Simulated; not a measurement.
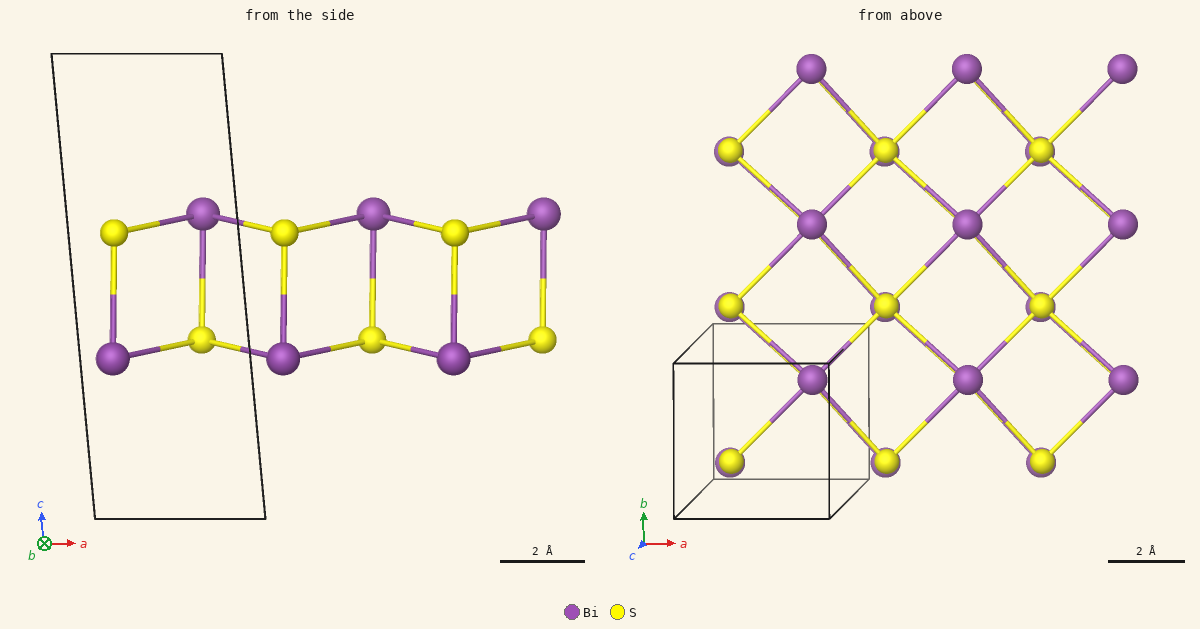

A ball-and-stick picture of a periodic sheet, seen from the side and from above. The surface normal points up in side views; the box is the simulation cell. 3×3 cells are drawn in the plane, with atoms at the edges repeated.

The cell holds 2 Bi, 2 S.

Q: How thick is it?

A: About 3.5 Å from the lowest to the highest atom, with about 8 Å of vacuum to the next image.

Q: Give the coordination of the atoms.

A: Bi is coordinated by five S in a distorted square pyramidal arrangement at about 2.8 to 3.1 Å. The S atoms are each bonded to five Bi in a distorted square pyramidal arrangement at about 2.8 to 3.1 Å. The bonds build BiS layers parallel to the surface.

It derives from a structure listed in the Materials Project. The cell was then strained or its atoms displaced on purpose. It went into a calculation with the program.

Timing: the PBE single point behind this (4 atoms in its input) took 36 s (wall time) on one thread (processor not recorded). The program was a development build.
